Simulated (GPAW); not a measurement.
# The O K edge of K₃ClO

K₃ClO, monoclinic, space group Pm (No. 6); a = 5.144 Å, b = 5.137 Å, c = 5.147 Å and β = 90.5°. Nearest to the absorbing atom are six K at 2.57 to 2.59 Å. GPAW gave the spectrum, with LDA and dipole transitions into the empty bands. One of the 10 atoms of the repeated cell carries a full core hole. Each line is drawn as a Gaussian of 0.9 eV full width that widens to 3.5 eV at 25 eV.

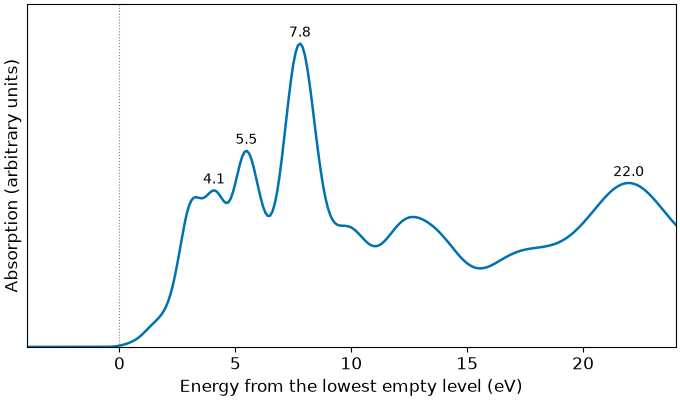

**At what energy does the curve first reach half of its greatest height?** At about 3.8 eV.

**At what energy does the absorption peak in the range shown?** 7.8 eV above the lowest empty level.

Only 7.2 Å part a hole from its images, so a larger cell could change the shape somewhat. Whether K₃ClO takes this structure at room conditions isn't tested here.

Values given without a source come from calculations.

Wall times of the underlying runs (GPAW, LDA, K3ClO, cutoff 500 eV), all on 4 MPI ranks of Arm Neoverse V2, shared host:

| run | atoms | k-mesh | spectrum's k-mesh | empty bands | core hole | wall time |
| --- | --- | --- | --- | --- | --- | --- |
| SCF | 5 | 5×5×5 | – | – | – | 18 s |
| core-level spectrum | 10 | 4×3×3 | 5×4×4 | 164 | FCH | 5.2 min |
